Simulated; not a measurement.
# WSe₂: electron bands

A single layer of WSe₂ with a hexagonal cell, 3.3 Å from its lowest to its highest nuclei; a = 3.270 Å in the plane. These bands were computed with PBEsol (a plane-wave cutoff of 420 eV and 9 × 9 × 1 k-points). Zero is the top of the valence band.

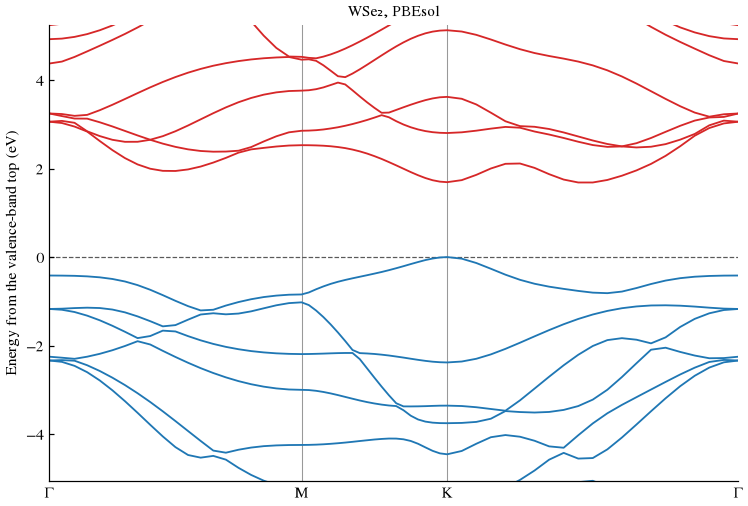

## Read from the plot

1. Where on the path does the valence band peak?
2. Where is the bottom of the conduction band?
3. Is the gap on this path direct, and how large is it?

## Answers

1. At K.
2. Between K and Γ (about 45 % of the way from K). Another minimum, at K, lies only 7 meV higher.
3. It is indirect, but only by 7 meV: 1.69 eV.

Gaps from PBEsol tend to fall short of measured ones, often by a third or more. Spin–orbit coupling is left out.

Measured cost: 23 s on 8 threads of Intel Xeon at 2.70GHz, shared host (SCF, optical response and bands, PBEsol, WSe2, 3 atoms, k-mesh 9×9×1, cutoff 420 eV, dense mesh 21×21×1).
